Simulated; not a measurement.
# RuN: biaxial against axial strain, part 2 of 2

Aim: for RuN, map the energy over biaxial and axial strain.

DFT PBEsol, scalar-relativistic, plane waves, PAW.

## (7) Point p = -0.050, q = 0.050

input.yaml reads:

```yaml
crystal:
  lattice:
    - [0.0, 2.16803015, 2.39624385]
    - [2.16803015, 0.0, 2.39624385]
    - [2.16803015, 2.16803015, 0.0]
  atoms:
    - { symbol: Ru, position: [0.0, 0.0, 0.0] }
    - { symbol: "N", position: [0.75, 0.75, 0.75] }
basis:
  ecutwfc: 420
kpoints:
  mp_grid: { grid: [18, 18, 18] }
hamiltonian:
  xc: pbesol
scf:
  occupations: { method: gaussian, width: 0.15 }
output:
  forces: true
  stress: true
  eigenvalues: true
```

The run is started by

```console
> dft run input.yaml --threads 1 --pin off --max-ram 1228MiB --backend cpu --events-out ev --progress --plain --runs-dir out
```

Log:

```text
[... 31 lines left out ...]
SCF 1 converged in 6 iterations: F = -6194.643322 eV  dr2 = 2.16e-8
SCF converged after 6 iterations
Free energy (F): -6194.643322 eV
Harris-Foulkes:  -6194.643322 eV  (|F-HF|=4.64e-9)
Internal energy: -6194.630833 eV  (E = F + TS)
E sigma→0 (E₀):  -6194.637077 eV
Entropy (-TS):   -0.012489 eV (-6.245 meV/atom)
Fermi energy:    17.330332 eV
--- Per-component energies (eV) ---
  E_band       = -123.798244
  E_kinetic    = 644.447057
  E_local      = -1764.317977  (includes V_loc(G=0)·N_el)
  E_nonlocal   = 392.899040
  E_hartree    = 579.240582
  E_xc         = -247.811919
  E_vxc        = -313.151989  (∫ρ·V_xc dr)
  E_paw        = -3522.392091  (= ΣΔE_a)
  E_vpaw       = -242.158129  (= ΣTr[D̂ρ^β])
  E_aug_tail   = -0.000155  (compensation charges beyond the density's cutoff)
  E_ewald      = -2276.976765
  E_core_change = 0.281395  (= ΣΔE_core)
  E_smearing   = -0.012489  (= −TS)
  E_closure    = -0.000000  (closes the sum)
  Σ components = -6194.643322   (vs F -6194.643322, Δ=0.00e0)
--- Forces (eV/Å), atoms counted from 1 ---
  atom   1  Ru    -0.00000000     0.00000000    -0.00000000
  atom   2  N      0.00000000    -0.00000000    -0.00000000
  max |Σ_I F_I| component: 6.25e-17 eV/Å
--- Stress (GPa, compression-positive) ---
        1.794471       0.000000       0.000000
        0.000000       1.794471      -0.000000
        0.000000      -0.000000       0.410429
  P = ⅓ Tr σ = 1.3331 GPa (13.331 kbar)
--- Band table (eV; the first three rows and the last of 480) ---
  k-point 0: bands = ["-56.0012", "-26.0871", "-25.9193", "-25.9193", "0.1749", "9.7571", "10.0248", "10.0248", "14.9262", "15.9616", "18.6124", "21.1165", "22.0274", "22.0274", "31.6603"]
  k-point 1: bands = ["-56.0005", "-26.0901", "-25.9261", "-25.9200", "0.2105", "9.7606", "10.0114", "10.0548", "14.9208", "15.9291", "18.7502", "21.0904", "21.9632", "22.0063", "31.4976"]
  k-point 2: bands = ["-55.9983", "-26.0993", "-25.9450", "-25.9219", "0.3123", "9.7432", "10.0143", "10.1411", "14.9150", "15.8442", "19.1115", "20.9900", "21.8192", "21.9322", "30.5209"]
  k-point 479: bands = ["-55.9759", "-26.3276", "-25.9897", "-25.9897", "1.5769", "9.0291", "12.6055", "12.6055", "13.7883", "16.6976", "16.9407", "17.7739", "17.7739", "26.5821", "27.7992"]
```

Run time: 11 s. Hardware: 1 thread of an x86-64 CPU, shared host; peak memory 0.55 GiB.

## (8) p = 0.000, q = -0.050

input.yaml: that of step 7 with these lines changed.

```diff
@@ -2,5 +2,5 @@
   lattice:
-    - [0.0, 2.16803015, 2.39624385]
-    - [2.16803015, 0.0, 2.39624385]
-    - [2.16803015, 2.16803015, 0.0]
+    - [0.0, 2.282137, 2.16803015]
+    - [2.282137, 0.0, 2.16803015]
+    - [2.282137, 2.282137, 0.0]
   atoms:
```

The run is started by

```console
> dft run input.yaml --threads 1 --pin off --max-ram 1228MiB --backend cpu --events-out ev --progress --plain --runs-dir out
```

Log:

```text
[... 31 lines left out ...]
SCF 1 converged in 6 iterations: F = -6194.641052 eV  dr2 = 4.66e-9
SCF converged after 6 iterations
Free energy (F): -6194.641052 eV
Harris-Foulkes:  -6194.641052 eV  (|F-HF|=2.43e-9)
Internal energy: -6194.626296 eV  (E = F + TS)
E sigma→0 (E₀):  -6194.633674 eV
Entropy (-TS):   -0.014756 eV (-7.378 meV/atom)
Fermi energy:    17.204114 eV
--- Per-component energies (eV) ---
  E_band       = -124.400824
  E_kinetic    = 644.699127
  E_local      = -1770.546779  (includes V_loc(G=0)·N_el)
  E_nonlocal   = 393.079268
  E_hartree    = 581.924734
  E_xc         = -247.844198
  E_vxc        = -313.193641  (∫ρ·V_xc dr)
  E_paw        = -3522.477717  (= ΣΔE_a)
  E_vpaw       = -242.285802  (= ΣTr[D̂ρ^β])
  E_aug_tail   = -0.000149  (compensation charges beyond the density's cutoff)
  E_ewald      = -2273.741975
  E_core_change = 0.281395  (= ΣΔE_core)
  E_smearing   = -0.014756  (= −TS)
  E_closure    = 0.000000  (closes the sum)
  Σ components = -6194.641052   (vs F -6194.641052, Δ=0.00e0)
--- Forces (eV/Å), atoms counted from 1 ---
  atom   1  Ru    -0.00000000    -0.00000000     0.00000000
  atom   2  N     -0.00000000     0.00000000     0.00000000
  max |Σ_I F_I| component: 1.39e-16 eV/Å
--- Stress (GPa, compression-positive) ---
        1.100717       0.000000       0.000000
        0.000000       1.100717      -0.000000
       -0.000000      -0.000000       3.919887
  P = ⅓ Tr σ = 2.0404 GPa (20.404 kbar)
--- Band table (eV; the first three rows and the last of 480) ---
  k-point 0: bands = ["-56.0035", "-26.0019", "-26.0019", "-25.9477", "0.1293", "9.8062", "9.8062", "9.9220", "15.2362", "15.6685", "18.4670", "21.6279", "21.6279", "22.0288", "31.9451"]
  k-point 1: bands = ["-56.0027", "-26.0075", "-26.0033", "-25.9511", "0.1645", "9.7898", "9.8314", "9.9366", "15.2203", "15.6433", "18.6066", "21.5524", "21.6298", "21.9903", "31.5326"]
  k-point 2: bands = ["-56.0006", "-26.0255", "-26.0074", "-25.9588", "0.2648", "9.7297", "9.9020", "10.0068", "15.1851", "15.5791", "18.9788", "21.3238", "21.6183", "21.9006", "30.4012"]
  k-point 479: bands = ["-55.9680", "-26.2044", "-26.1110", "-26.1110", "1.4557", "8.9913", "12.1827", "12.1827", "14.5352", "16.5185", "17.7613", "17.9186", "17.9186", "26.4087", "29.3801"]
```

It took 10 s on 1 thread of an x86-64 CPU, shared host; peak memory 0.55 GiB.

## (9) At p = 0.000, q = 0.050

input.yaml: that of step 8 with these lines changed.

```diff
@@ -2,4 +2,4 @@
   lattice:
-    - [0.0, 2.282137, 2.16803015]
-    - [2.282137, 0.0, 2.16803015]
+    - [0.0, 2.282137, 2.39624385]
+    - [2.282137, 0.0, 2.39624385]
     - [2.282137, 2.282137, 0.0]
```

The run is started by

```console
> dft run input.yaml --threads 1 --pin off --max-ram 1228MiB --backend cpu --events-out ev --progress --plain --runs-dir out
```

Log:

```text
[... 31 lines left out ...]
SCF 1 converged in 6 iterations: F = -6194.481120 eV  dr2 = 7.78e-8
SCF converged after 6 iterations
Free energy (F): -6194.481120 eV
Harris-Foulkes:  -6194.481120 eV  (|F-HF|=5.98e-9)
Internal energy: -6194.466041 eV  (E = F + TS)
E sigma→0 (E₀):  -6194.473581 eV
Entropy (-TS):   -0.015079 eV (-7.540 meV/atom)
Fermi energy:    14.995734 eV
--- Per-component energies (eV) ---
  E_band       = -162.762417
  E_kinetic    = 638.308331
  E_local      = -1876.049100  (includes V_loc(G=0)·N_el)
  E_nonlocal   = 392.447197
  E_hartree    = 617.245216
  E_xc         = -245.751666
  E_vxc        = -310.406195  (∫ρ·V_xc dr)
  E_paw        = -3521.877231  (= ΣΔE_a)
  E_vpaw       = -241.559217  (= ΣTr[D̂ρ^β])
  E_aug_tail   = -0.000068  (compensation charges beyond the density's cutoff)
  E_ewald      = -2199.070114
  E_core_change = 0.281395  (= ΣΔE_core)
  E_smearing   = -0.015079  (= −TS)
  E_closure    = -0.000000  (closes the sum)
  Σ components = -6194.481120   (vs F -6194.481120, Δ=0.00e0)
--- Forces (eV/Å), atoms counted from 1 ---
  atom   1  Ru    -0.00000000    -0.00000000    -0.00000000
  atom   2  N      0.00000000     0.00000000    -0.00000000
  max |Σ_I F_I| component: 4.68e-17 eV/Å
--- Stress (GPa, compression-positive) ---
      -21.108459      -0.000000       0.000000
       -0.000000     -21.108459      -0.000000
        0.000000      -0.000000     -23.428540
  P = ⅓ Tr σ = -21.8818 GPa (-218.818 kbar)
--- Band table (eV; the first three rows and the last of 480) ---
  k-point 0: bands = ["-58.0431", "-28.0626", "-27.9983", "-27.9983", "-1.3092", "8.3772", "8.4888", "8.4888", "13.2785", "13.6871", "16.2012", "18.8445", "19.1933", "19.1933", "29.0339"]
  k-point 1: bands = ["-58.0427", "-28.0647", "-28.0023", "-27.9989", "-1.2800", "8.3763", "8.4816", "8.5140", "13.2669", "13.6653", "16.3310", "18.8032", "19.1356", "19.1759", "28.7585"]
  k-point 2: bands = ["-58.0415", "-28.0717", "-28.0130", "-28.0006", "-1.1966", "8.3324", "8.5148", "8.5854", "13.2417", "13.6099", "16.6765", "18.6387", "19.0251", "19.1141", "27.7357"]
  k-point 479: bands = ["-58.0262", "-28.2262", "-28.0527", "-28.0527", "-0.1414", "7.6589", "10.6606", "10.6606", "12.2365", "14.4387", "14.9715", "15.5592", "15.5592", "23.4063", "25.5554"]
```

Run time: 13 s. Hardware: 1 thread of an x86-64 CPU, shared host; peak memory 0.56 GiB.

## (10) Point p = 0.050, q = -0.050

input.yaml: that of step 9 with these lines changed.

```diff
@@ -2,5 +2,5 @@
   lattice:
-    - [0.0, 2.282137, 2.39624385]
-    - [2.282137, 0.0, 2.39624385]
-    - [2.282137, 2.282137, 0.0]
+    - [0.0, 2.39624385, 2.16803015]
+    - [2.39624385, 0.0, 2.16803015]
+    - [2.39624385, 2.39624385, 0.0]
   atoms:
```

The run is started by

```console
> dft run input.yaml --threads 1 --pin off --max-ram 1228MiB --backend cpu --events-out ev --progress --plain --runs-dir out
```

Log:

```text
[... 31 lines left out ...]
SCF 1 converged in 6 iterations: F = -6194.449814 eV  dr2 = 7.96e-8
SCF converged after 6 iterations
Free energy (F): -6194.449814 eV
Harris-Foulkes:  -6194.449814 eV  (|F-HF|=9.21e-9)
Internal energy: -6194.433243 eV  (E = F + TS)
E sigma→0 (E₀):  -6194.441529 eV
Entropy (-TS):   -0.016571 eV (-8.285 meV/atom)
Fermi energy:    15.070577 eV
--- Per-component energies (eV) ---
  E_band       = -161.862312
  E_kinetic    = 638.206478
  E_local      = -1870.055964  (includes V_loc(G=0)·N_el)
  E_nonlocal   = 392.421836
  E_hartree    = 614.729200
  E_xc         = -245.728975
  E_vxc        = -310.376618  (∫ρ·V_xc dr)
  E_paw        = -3521.852707  (= ΣΔE_a)
  E_vpaw       = -241.522035  (= ΣTr[D̂ρ^β])
  E_aug_tail   = -0.000081  (compensation charges beyond the density's cutoff)
  E_ewald      = -2202.434425
  E_core_change = 0.281395  (= ΣΔE_core)
  E_smearing   = -0.016571  (= −TS)
  E_closure    = -0.000000  (closes the sum)
  Σ components = -6194.449814   (vs F -6194.449814, Δ=0.00e0)
--- Forces (eV/Å), atoms counted from 1 ---
  atom   1  Ru    -0.00000000    -0.00000000     0.00000000
  atom   2  N     -0.00000000     0.00000000     0.00000000
  max |Σ_I F_I| component: 1.35e-16 eV/Å
--- Stress (GPa, compression-positive) ---
      -25.361832      -0.000000       0.000000
       -0.000000     -25.361832      -0.000000
       -0.000000      -0.000000     -15.425632
  P = ⅓ Tr σ = -22.0498 GPa (-220.498 kbar)
--- Band table (eV; the first three rows and the last of 480) ---
  k-point 0: bands = ["-58.0119", "-28.0134", "-28.0134", "-27.9314", "-1.2660", "8.4761", "8.4761", "8.6704", "13.1497", "13.8072", "16.3345", "18.8515", "18.8515", "19.4377", "29.0832"]
  k-point 1: bands = ["-58.0115", "-28.0168", "-28.0145", "-27.9338", "-1.2364", "8.4594", "8.4957", "8.6811", "13.1417", "13.7874", "16.4609", "18.7750", "18.8517", "19.4015", "28.7997"]
  k-point 2: bands = ["-58.0102", "-28.0273", "-28.0177", "-27.9398", "-1.1517", "8.3993", "8.5503", "8.7378", "13.1280", "13.7347", "16.7934", "18.5648", "18.8399", "19.3047", "27.8482"]
  k-point 479: bands = ["-57.9888", "-28.1010", "-28.0952", "-28.0952", "-0.1247", "7.7778", "10.4043", "10.4043", "12.9774", "14.4040", "15.6650", "15.6843", "15.6843", "23.2952", "26.8294"]
```

Run time: 13 s. Hardware: 1 thread of an x86-64 CPU, shared host; peak memory 0.56 GiB.

## (11) Point p = 0.050, q = 0.000

input.yaml: that of step 10 with these lines changed.

```diff
@@ -2,4 +2,4 @@
   lattice:
-    - [0.0, 2.39624385, 2.16803015]
-    - [2.39624385, 0.0, 2.16803015]
+    - [0.0, 2.39624385, 2.282137]
+    - [2.39624385, 0.0, 2.282137]
     - [2.39624385, 2.39624385, 0.0]
```

The run is started by

```console
> dft run input.yaml --threads 1 --pin off --max-ram 1228MiB --backend cpu --events-out ev --progress --plain --runs-dir out
```

Log:

```text
Warning: RAYON_NUM_THREADS=1 ignored (pool sized by the plan → 1); use --threads N
Engine: dft, x86_64-unknown-linux-gnu
Pseudopotentials: kind: paw
Pseudopotential: Ru, paw, valence charge 16, recommended cutoff 420 eV (normal), Ru.paw
Pseudopotential: N, paw, valence charge 5, recommended cutoff 420 eV (normal), N.paw
Functional definition: PBEsol
  exchange = pbesol_x
  correlation = pbesol_c
Crystal: 2 atoms, lattice volume = 26.208 Å³
Basis set: ecut = 420 eV, 535 PW (Γ), exchange–correlation on 48×48×48 points (8 copies of the dense FFT grid, shifted against one another)
Bands: 15, of which v1, the nominal top of the filled ones, is band 11 counted from 1 (10 counted from 0)
Symmetry: 8 space group operations
Space group: I-4m2 (ITA 119), of the structure as read, at distance tolerance 3.0e-5 Å
k-points: 480 of 5832 (time reversal used)
Non-local potential: Ru, projectors of the file, l = 0: 3, l = 1: 2, l = 2: 2, l = 3: 1
Non-local potential: N, projectors of the file, l = 0: 2, l = 1: 2, l = 2: 1
PAW form: soft (Blöchl's): semilocal exchange-correlation on the pseudo side does not see the compensation charge
PAW frozen core: Ru, regenerated for the run's functional, and the local potential with it (the file was generated under x = pbe(κ = 0.804, μ = 0.2195149727645171), c = pbe(β = 0.06672455060314922))
PAW frozen core: N, regenerated for the run's functional, and the local potential with it (the file was generated under x = pbe(κ = 0.804, μ = 0.2195149727645171), c = pbe(β = 0.06672455060314922))
PAW one-centre angular grid: Ru, 590 points (default); XC on 64 Gauss nodes
PAW one-centre angular grid: N, 110 points (default); XC on 64 Gauss nodes
Initial density: superposition of atomic densities (neutral atoms: chi_scale 0, normalization atom), corrected by the library's trained network
Initial wavefunctions: pseudopotential atomic-orbital guess
Functional: x = pbesol(κ = 0.804, μ = 0.12345679012345678), c = pbesol(β = 0.046)
SCF iter   1: F=—  HF=-6194.287177 eV  |F-HF|=—  |Δ(HF+E_count)|=         —  Δρ=1.59e-2  dr2=6.12e-2  ethr=1.77e-3  ⟨swp⟩=5.1  Hψ=36395  notcnv=0
preconditioner: auto → LDOS  [metal: Δε(μ)=0.005 eV  Ē_g=10.135 eV  σ=0.150 eV  W_gap=0.02  n_scr=12 (ndim 8)  ℏωp=26.2 eV  f_vac=0.010  D(μ)=1.32/eV (n_scr^D=14)  β→1.0]
SCF iter   2: F=—  HF=-6194.277177 eV  |F-HF|=—  |Δ(HF+E_count)|=   1.00e-2  Δρ=5.47e-3  dr2=4.24e-3  ethr=2.92e-4  ⟨swp⟩=2.5  Hψ=16816  notcnv=0  defer=113
preconditioner: auto → Kerker (q_TF=auto, 2.629 Å⁻¹)  [metal: Δε(μ)=0.008 eV  Ē_g=10.148 eV  σ=0.150 eV  W_gap=0.03  n_scr=12 (ndim 8)  ℏωp=26.2 eV  f_vac=0.003  D(μ)=1.39/eV (n_scr^D=14)  β→0.5]
SCF iter   3: F=—  HF=-6194.275713 eV  |F-HF|=—  |Δ(HF+E_count)|=   1.46e-3  Δρ=1.40e-3  dr2=3.12e-4  ethr=2.02e-5  ⟨swp⟩=2.2  Hψ=11253  notcnv=0  defer=113
SCF iter   4: F=—  HF=-6194.275699 eV  |F-HF|=—  |Δ(HF+E_count)|=   1.38e-5  Δρ=5.17e-4  dr2=4.60e-5  ethr=1.49e-6  ⟨swp⟩=1.5  Hψ=8636  notcnv=0  defer=113
SCF iter   5: F=—  HF=-6194.275721 eV  |F-HF|=—  |Δ(HF+E_count)|=   2.16e-5  Δρ=1.05e-4  dr2=3.40e-6  ethr=2.19e-7  ⟨swp⟩=1.9  Hψ=7755  notcnv=0  defer=113
SCF iter   6: F=-6194.275722 eV  HF=-6194.275722 eV  |F-HF|=5.46e-9  |Δ(HF+E_count)|=   1.21e-6  Δρ=2.04e-5  dr2=8.04e-8  ethr=4.76e-10  ⟨swp⟩=4.5  Hψ=33231  notcnv=0
SCF 1 converged in 6 iterations: F = -6194.275722 eV  dr2 = 8.04e-8
SCF converged after 6 iterations
Free energy (F): -6194.275722 eV
Harris-Foulkes:  -6194.275722 eV  (|F-HF|=5.46e-9)
Internal energy: -6194.260138 eV  (E = F + TS)
E sigma→0 (E₀):  -6194.267930 eV
Entropy (-TS):   -0.015584 eV (-7.792 meV/atom)
Fermi energy:    13.982076 eV
--- Per-component energies (eV) ---
  E_band       = -180.122261
  E_kinetic    = 635.647315
  E_local      = -1927.229995  (includes V_loc(G=0)·N_el)
  E_nonlocal   = 392.335851
  E_hartree    = 634.797424
  E_xc         = -244.807064
  E_vxc        = -309.145650  (∫ρ·V_xc dr)
  E_paw        = -3521.670860  (= ΣΔE_a)
  E_vpaw       = -241.320635  (= ΣTr[D̂ρ^β])
  E_aug_tail   = -0.000056  (compensation charges beyond the density's cutoff)
  E_ewald      = -2163.614148
  E_core_change = 0.281395  (= ΣΔE_core)
  E_smearing   = -0.015584  (= −TS)
  E_closure    = -0.000000  (closes the sum)
  Σ components = -6194.275722   (vs F -6194.275722, Δ=0.00e0)
--- Forces (eV/Å), atoms counted from 1 ---
  atom   1  Ru     0.00000000    -0.00000000     0.00000000
  atom   2  N     -0.00000000    -0.00000000    -0.00000000
  max |Σ_I F_I| component: 1.18e-16 eV/Å
--- Stress (GPa, compression-positive) ---
      -31.189313       0.000000       0.000000
        0.000000     -31.189313       0.000000
        0.000000       0.000000     -26.689518
  P = ⅓ Tr σ = -29.6894 GPa (-296.894 kbar)
--- Band table (eV; the first three rows and the last of 480) ---
  k-point 0: bands = ["-58.9657", "-28.9538", "-28.9538", "-28.9126", "-1.9562", "7.7881", "7.7881", "7.8842", "12.4245", "12.7466", "15.1646", "17.7590", "17.7590", "18.0393", "27.8503"]
  k-point 1: bands = ["-58.9653", "-28.9566", "-28.9545", "-28.9144", "-1.9295", "7.7709", "7.8086", "7.8953", "12.4131", "12.7284", "15.2891", "17.6868", "17.7507", "18.0045", "27.4957"]
  k-point 2: bands = ["-58.9644", "-28.9658", "-28.9567", "-28.9189", "-1.8534", "7.7090", "7.8660", "7.9521", "12.3879", "12.6821", "15.6196", "17.4757", "17.7162", "17.9190", "26.5117"]
  k-point 479: bands = ["-58.9495", "-29.0506", "-29.0124", "-29.0124", "-0.8926", "7.1077", "9.6653", "9.6653", "11.8449", "13.4002", "14.3814", "14.6024", "14.6024", "21.9261", "25.3833"]
```

Wall time 12 s (1 thread of an x86-64 CPU, shared host); peak memory 0.57 GiB.

## (12) All points together

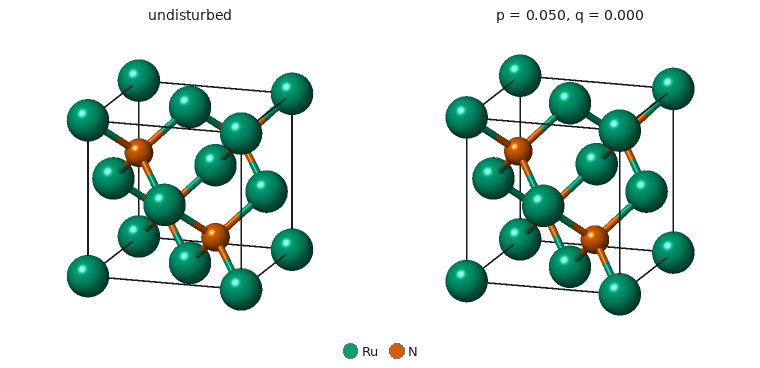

The undisturbed cell and the costliest point of the scan, at one scale, with neighbouring cells.

Energy above the undisturbed cell in meV/atom; points alike by symmetry are filled in, and a dash was not computed:

```csv
p \ q,-0.050,-0.025,0.000,0.025,0.050
-0.050,120.7,–,18.4,–,-16.0
-0.025,–,–,–,–,–
0.000,-14.9,–,0.0,–,65.1
0.025,–,–,–,–,–
0.050,80.7,–,167.8,–,–
```

Pressure in GPa:

```
 p \ q  -0.050  -0.025  0.000  0.025  0.050
-0.050    41.3       –   19.2      –    1.3
-0.025       –       –      –      –      –
 0.000     2.0       –  -11.3      –  -21.9
 0.025       –       –      –      –      –
 0.050   -22.0       –  -29.7      –      –
```

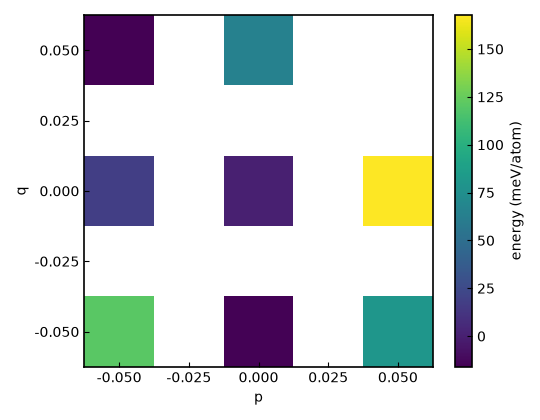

The energy map; blank cells were not computed.

## (13) Outcome

What follows sums up all 2 parts.

| quantity | value |
| --- | --- |
| highest point | 167.8 meV/atom at (p, q) = (0.050, 0.000) |
| lowest point away from the origin | -16.0 meV/atom at (-0.050, 0.050) |

In words: Of the points run, the lowest is (-0.050, 0.050), 16.0 meV/atom below the undisturbed cell, which was taken as given and not relaxed at this level. A spin-polarised run here lost its starting moments, which speaks against magnetism, though one start doesn't rule it out.
